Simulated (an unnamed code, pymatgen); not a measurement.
# Which functional gets the lattice constants of CaWO₄ right?

Scheelite (CaWO₄), tetragonal, space group I4₁/a (No. 88), with a = 5.243 Å and c = 11.372 Å, as measured (doi:10.2465/jmps.220901). The cell and the atoms were relaxed at zero pressure with three functionals in the unnamed code.

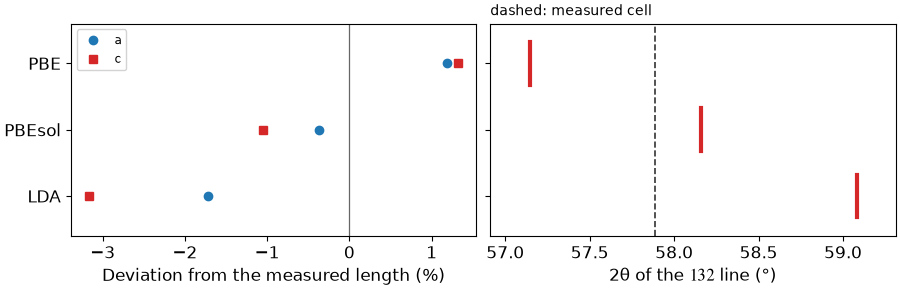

PBEsol comes closest to the measured volume (−1.8 %); LDA gives the smallest cell (−6.5 %) and PBE the largest (+3.7 %). LDA, PBEsol and PBE follow in their usual order: LDA binds most strongly, PBE least. In a powder pattern that matters: with Cu Kα₁ radiation (1.5406 Å) the (132) line stands at 57.89° for the measured cell and between 57.14° and 59.08° for the computed ones. The computed cells leave out thermal expansion and zero-point motion, which usually make a real cell slightly larger; it was measured at 298 K.

```
functional  a (Å)   c (Å)  volume (%)
  measured  5.243  11.372            
       LDA  5.152  11.012        −6.5
    PBEsol  5.223  11.253        −1.8
       PBE  5.305  11.522        +3.7
```

Measured cost of the runs behind these results (CaWO4), all on 4 threads of Arm Neoverse V1, shared host:

| program | run | level | atoms | k-mesh | cutoff | wall time |
| --- | --- | --- | --- | --- | --- | --- |
| pymatgen | X-ray powder pattern | – | – | – | – | 2.5 s |
| unnamed code | cell relaxation | PBEsol | 12 | 7×7×7 | 420 eV | 51 s |
| unnamed code | cell relaxation | LDA | 12 | 7×7×7 | 420 eV | 63 s |
| unnamed code | cell relaxation | PBE | 12 | 7×7×7 | 420 eV | 62 s |
